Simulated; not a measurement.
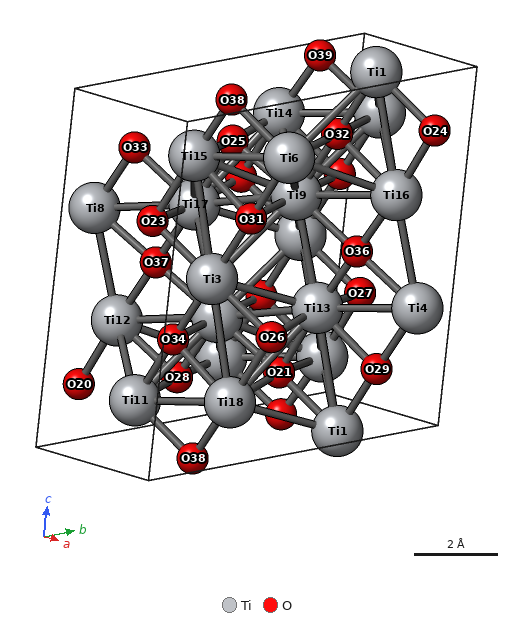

**Figure 1.** The structure as given in the input (ball-and-stick view of the cell of the calculation, seen slightly off an axis; atoms are numbered from 1 in the order of the input). An atom can appear more than once, as a periodic image.

**Single-point calculation of Ti19O20 (part 1 of 2)**

Ti19O20 (defect cell, 39 atoms in the cell), computed with DFT PBE, scalar-relativistic, plane waves, PAW, spin-polarised.

The structure derives from an entry of the Crystallography Open Database. Figures and captions count atoms from 1; the log counts them from 0 in places.

Output:
```
Warning: checkpoint.read: spin seed differs: saved 4e351073e56b…, current 281359ae9047…; the loaded state replaces the seed-built initial guess (but the starting_ns of a DFT+U solve that opens without the state's occupation matrices), so the run may converge into the producing seed's basin, or, where the symmetry group that follows from this deck's starting moments and starting_ns does not hold the saved magnetisation, lose that magnetisation at its first build. Where atoms have moved since the state was saved, this difference can also decide whether moments are moved with them. A self-consistent run of this deck without the state starts from its starting moments and, under a DFT+U term, its starting_ns
scf.n_extra_bands = 15 over 174 filled bands (N_el = 348.0): the run solves 189 bands
Engine: dft, aarch64-unknown-linux-gnu
Pseudopotentials: kind: paw
Pseudopotential: Ti, paw, valence charge 12, recommended cutoff 420 eV (normal), Ti.paw
Pseudopotential: O, paw, valence charge 6, recommended cutoff 420 eV (normal), O.paw
Functional definition: PBE
  parameter kappa = 0.804
  parameter beta = 0.06672455060314922
  exchange = pbe_x(kappa = kappa, mu = beta*pi^2/3)
  correlation = pbe_c(beta = beta)
Crystal: 39 atoms, lattice volume = 431.978 Å³
Basis set: ecut = 420 eV, 8403 PW (Γ), exchange–correlation on 96×96×128 points (8 copies of the dense FFT grid, shifted against one another)
Bands: 189, of which v1, the nominal top of the filled ones, is band 174 counted from 1 (173 counted from 0)
Symmetry: 1 space group operations
Space group: P1 (ITA 1), of the structure as read, at distance tolerance 7.6e-5 Å
k-points: 8
Non-local potential: Ti, projectors of the file, l = 0: 3, l = 1: 2, l = 2: 3, l = 3: 1
Non-local potential: O, projectors of the file, l = 0: 2, l = 1: 2, l = 2: 1
PAW form: soft (Blöchl's): semilocal exchange-correlation on the pseudo side does not see the compensation charge
PAW one-centre angular grid: Ti, 590 points (default); XC on 64 Gauss nodes
PAW one-centre angular grid: O, 110 points (default); XC on 64 Gauss nodes
Initial density: read from a saved state, or passed on in memory by an earlier SCF of this step, an earlier step, the calling program or the single point that the run made first
Stability of the state it starts from, as read at its close in the collinear treatment: not read negative (Ritz values of 1 − χ₀K, real part plus size of imaginary part, from 1.2 to 1.2, by its mixing steps under no symmetry); its run was given moments
Initial wavefunctions: pseudopotential atomic-orbital guess
Functional: x = pbe(κ = 0.804, μ = 0.2195149727645171), c = pbe(β = 0.06672455060314922)
iter 1 solved again at ethr=2.36e-7 eV; its pass at ethr=3.10e-3 eV (dr2=8.22e-4 eV) is discarded
SCF iter   1: F=—  HF=-58891.523176 eV  |F-HF|=—  |Δ(HF+E_count)|=         —  Δρ=2.30e-6 (↑2.30e-6 ↓2.30e-6)  dr2=1.80e-7  dr2_m=5.07e-12  M=-0.000 μB ∫|m|=0.000 μB  β_m=0.30  ethr=2.36e-7  ⟨swp⟩=5.0  Hψ=20484  notcnv=0
eigensolver tolerance schedule: the retry pair's looser diagonalisation over-reported the residual by 4553.96 of it (diagonalisation noise at 0.53 of the residual, at the tolerance the schedule requests for it); recorded, not acted on — ethr = c·dr2/N_el stays at c = 1.0e-1
preconditioner: auto → Resta (q_TF=auto, 2.632 Å⁻¹)  ε∞=9.0  [insulator: Δε(μ)=0.110 eV  Ē_g=8.837 eV  σ=0.050 eV  W_gap=0.54  n_scr=130 (ndim 8)  ℏωp=25.0 eV  f_vac=0.028  D(μ)=15.93/eV (n_scr^D=120)  ε∞_Penn≈9.0]
spin=Collinear: Resta preconditioning applied to the charge; magnetization (m = ρ↑ − ρ↓) channel mixes plain (no charge-response kernel on spin).
SCF iter   2: F=—  HF=-58891.523865 eV  |F-HF|=—  |Δ(HF+E_count)|=   6.89e-4  Δρ=2.10e-6 (↑2.09e-6 ↓2.10e-6)  dr2=1.48e-7  dr2_m=2.89e-12  M=-0.000 μB ∫|m|=0.000 μB  β_m=0.24  ethr=5.18e-11  ⟨swp⟩=4.1  Hψ=7336  notcnv=0
SCF iter   3: F=-58891.523865 eV  HF=-58891.523865 eV  |F-HF|=6.28e-9  |Δ(HF+E_count)|=   8.59e-9  Δρ=9.07e-7 (↑9.07e-7 ↓9.05e-7)  dr2=1.76e-8  dr2_m=2.40e-12  M=-0.000 μB ∫|m|=0.000 μB  ethr=2.87e-11  ⟨swp⟩=5.9  Hψ=8074  notcnv=0
SCF 1 converged in 3 iterations: F = -58891.523865 eV  dr2 = 1.76e-8
  greatest PAW one-centre occupation: 0.999 electrons in one spin orbital (limit 2), on the Ti atom at site 11 (counted from 0), in its partial waves of l = 0
NSCF: frozen V_eff on 8 k-points
SCF converged after 3 iterations
Magnetization: -0.0000 μB (174.0000 up, 174.0000 down)
Absolute magnetization: 0.0000 μB (∫|ρ↑−ρ↓|, with the PAW one-centre terms)
Spin contamination: 0.0000 ħ² per cell (⟨S²⟩ above its minimum at these occupations)
Per-site moments (μB) at R_I (Å): [(2.490609049785608e-7, 0.8491614832206695), (4.412093277272155e-8, 0.8498810888768149), (4.978705803562158e-8, 0.8489273722237686), (-3.226199866106267e-7, 0.8573686781916899), (9.967470967634485e-8, 0.8491435023324406), (1.8651382818233788e-10, 0.8351785674615791), (-5.337481785381558e-8, 0.8345968944801534), (1.034963361542039e-7, 0.8492202566780725), (-2.841480363672173e-7, 0.8574716285005746), (1.335166794895509e-7, 0.8350721435829388), (-8.957004832087219e-8, 0.8355756665219007), (-1.7406730984793252e-7, 0.8239454793672752), (1.2638652903856199e-7, 0.81538324081954), (-2.2359960569825371e-7, 0.8180635302463564), (-2.591074502773877e-7, 0.8184783637827169), (1.0999007098534705e-7, 0.815465169843132), (-1.524223714104409e-7, 0.824049872185661), (-6.293129897844919e-8, 0.8181971424622102), (-4.358799812474611e-7, 0.8179225098961526), (1.2758784419391692e-7, 0.8236246501676034), (-4.667579459790136e-9, 0.8491614832206695), (-2.7641317132297966e-9, 0.8559341583692645), (-8.141260034390514e-9, 0.8562677819528125), (-6.3635283637178054e-9, 0.8492396215766098), (1.2930163689976893e-7, 0.8234008860072122), (-4.158460645631333e-9, 0.8559869157588235), (-4.071340876104932e-9, 0.8559221017672225), (1.2040786175445947e-7, 0.8350721435829388), (3.777179019684982e-9, 0.8607926813690042), (-1.8337860061130662e-8, 0.8499535922092416), (-1.8369311327638648e-8, 0.8489273722237686), (5.041564633447725e-9, 0.8605545726008059), (1.2371392266551111e-7, 0.8345968944801534), (-1.365998023889831e-8, 0.8490860696359137), (-1.6903222678095472e-8, 0.8498810888768149), (-1.1571333598151993e-8, 0.81538324081954), (1.1944175012150748e-8, 0.8239454793672752), (1.585339861144794e-8, 0.8181971424622102), (1.839599587126257e-8, 0.8179225098961526)]
Free energy (F): -58891.523865 eV
Harris-Foulkes:  -58891.523865 eV  (|F-HF|=6.28e-9)
Internal energy: -58891.503950 eV  (E = F + TS)
E sigma→0 (E₀):  -58891.513908 eV
Entropy (-TS):   -0.019914 eV (-0.511 meV/atom)
Fermi energy:    13.962858 eV
--- Per-component energies (eV) ---
  E_band       = -2821.945984
  E_kinetic    = 8721.772407
  E_local      = -22344.175546  (includes V_loc(G=0)·N_el)
  E_nonlocal   = 1099.600964
  E_hartree    = 8941.383552
  E_xc         = -3347.356769
  E_vxc        = -4228.425861  (∫ρ·V_xc dr)
  E_paw        = -23063.192571  (= ΣΔE_a)
  E_vpaw       = -3953.540710  (= ΣTr[D̂ρ^β])
  E_aug_tail   = 0.051011  (compensation charges beyond the density's cutoff)
  E_ewald      = -28899.586997
  E_smearing   = -0.019914  (= −TS)
  E_closure    = -0.000000  (closes the sum)
  Σ components = -58891.523865   (vs F -58891.523865, Δ=0.00e0)
--- Forces (eV/Å), atoms counted from 1 ---
  atom   1  Ti    -0.00146480    -0.01034560     0.00001286
  atom   2  Ti    -0.00803721    -0.00837380     0.00424678
  atom   3  Ti     0.00150705     0.00349896    -0.00187045
  atom   4  Ti    -0.00793678     0.00493811    -0.00576535
  atom   5  Ti     0.00496207    -0.00358828    -0.00051313
  atom   6  Ti    -0.00095844    -0.00171112     0.00883396
  atom   7  Ti    -0.00279063     0.00747995    -0.00411665
  atom   8  Ti    -0.01179434     0.00332532    -0.00770514
  atom   9  Ti     0.01154605     0.00055477     0.01314485
  atom  10  Ti     0.00409541     0.00755894     0.00017537
  atom  11  Ti     0.01019791    -0.01165694    -0.00524788
  atom  12  Ti     0.01135763     0.00269812     0.00275555
  atom  13  Ti    -0.01149890    -0.00333711     0.00900666
  atom  14  Ti    -0.00259004     0.00273464     0.00084636
  atom  15  Ti     0.00130447    -0.00314334    -0.00165123
  atom  16  Ti    -0.00521263    -0.00187593    -0.00899764
  atom  17  Ti    -0.01154694     0.00308939     0.00081212
  atom  18  Ti     0.00739905     0.00708482    -0.00099294
  atom  19  Ti     0.01031965    -0.00227431     0.00219792
  atom  20  O     -0.00040364     0.00190928     0.00433315
  atom  21  O     -0.01683835     0.00111916     0.00600798
  atom  22  O      0.00473477     0.00794167    -0.00250505
  atom  23  O      0.00099911    -0.00687679     0.00610544
  atom  24  O      0.01875715    -0.00091795    -0.00046611
  atom  25  O     -0.00393283     0.00385412    -0.00532195
  atom  26  O      0.00034326     0.00101022    -0.00592898
  atom  27  O      0.00252491    -0.00049440    -0.00737510
  atom  28  O     -0.00169401    -0.00441282    -0.00902824
  atom  29  O     -0.00775830     0.00438377     0.01685310
  atom  30  O     -0.00001888    -0.00199210    -0.00070107
  atom  31  O      0.00166153    -0.00303222    -0.00286911
  atom  32  O     -0.00272674    -0.00326725    -0.01309331
  atom  33  O      0.00105231     0.00094495     0.00773850
  atom  34  O     -0.00049510     0.00150318     0.00480102
  atom  35  O      0.01202247    -0.00267872     0.00035164
  atom  36  O      0.00169346     0.00180686     0.00069342
  atom  37  O      0.00547088     0.00100014     0.00067962
  atom  38  O     -0.00980591     0.00245089    -0.00521070
  atom  39  O     -0.00444499    -0.00090882    -0.00023637
  max |Σ_I F_I| component: 3.23e-7 eV/Å
--- Band table (eV; the first three rows and the last of 16) ---
  k-point 0 ↑: bands = ["-43.9147", "-43.8900", "-43.8898", "-43.8747", "-43.8669", "-43.8522", "-43.8504", "-43.8323", "-43.7543", "-43.7470", "-43.7204", "-43.7030", "-43.6835", "-43.6686", "-43.6255", "-43.6199", "-43.5410", "-43.2310", "-43.2262", "-20.5607", "-20.4899", "-20.4758", "-20.4509", "-20.4445", "-20.4367", "-20.4207", "-20.4200", "-20.4183", "-20.3914", "-20.3824", "-20.3759", "-20.3641", "-20.3506", "-20.3128", "-20.3094", "-20.2885", "-20.2811", "-20.2516", "-20.2299", "-20.2195",
      "-20.1684", "-20.1670", "-20.1513", "-20.1475", "-20.1248", "-20.1048", "-20.0876", "-20.0631", "-20.0576", "-20.0404", "-20.0331", "-20.0308", "-20.0281", "-20.0167", "-20.0137", "-19.9903", "-19.9430", "-19.9023", "-19.8981", "-19.8798", "-19.8714", "-19.8678", "-19.8482", "-19.8233", "-19.8145", "-19.8065", "-19.7240", "-19.6982", "-19.6957", "-19.6787", "-19.6714", "-19.6194", "-19.6142", "-19.4397", "-19.1063", "-19.0895", "-7.2367", "-6.8099", "-6.7343", "-6.5587",
      "-6.5407", "-6.5337", "-6.3648", "-6.3469", "-6.3076", "-6.3009", "-6.1869", "-6.1796", "-6.0215", "-5.9874", "-5.9535", "-5.9062", "-5.7669", "-5.7189", "-5.7030", "-5.6439", "5.9746", "5.9955", "6.1561", "6.1576", "6.1685", "6.2455", "6.2622", "6.2913", "6.3357", "6.3660", "6.4581", "6.4708", "6.4966", "6.6712", "6.6919", "6.7345", "6.8210", "6.9231", "7.0065", "7.0189", "7.0340", "7.1134", "7.1868", "7.2191",
      "7.2343", "7.2665", "7.3290", "7.3360", "7.3904", "7.4344", "7.5087", "7.5264", "7.6249", "7.6741", "7.7076", "7.8363", "7.8444", "7.9265", "7.9818", "8.1041", "8.1171", "8.1178", "8.2695", "8.2790", "8.2887", "8.3847", "8.4969", "8.6279", "8.6466", "8.8245", "8.8433", "8.9287", "8.9460", "9.0199", "9.1990", "9.2087", "9.3892", "9.4819", "9.5687", "9.6073", "11.2148", "11.8997", "11.9163", "12.0005",
      "12.0710", "12.4494", "12.4884", "12.8815", "12.8861", "13.0520", "13.1787", "13.2803", "13.4783", "13.5186", "13.6718", "13.6796", "14.0697", "14.2106", "14.2407", "14.4191", "14.4298", "14.4364", "14.6297", "14.6525", "14.6614", "14.7297", "14.7444", "14.8681", "14.8968", "14.9157", "15.0045", "15.0156", "15.1198"]
```

Cost: the run behind this (39 atoms in its input, 3 SCF iterations) took 8.8 min on 4 threads of Arm Neoverse N1, with a peak memory of 2.9 GiB. The command was `dft run input.yaml --threads 4 --pin off --max-ram 10240MiB --backend cpu --events-out ev --progress --plain --runs-dir out`. The host was shared, and the program was a development build.
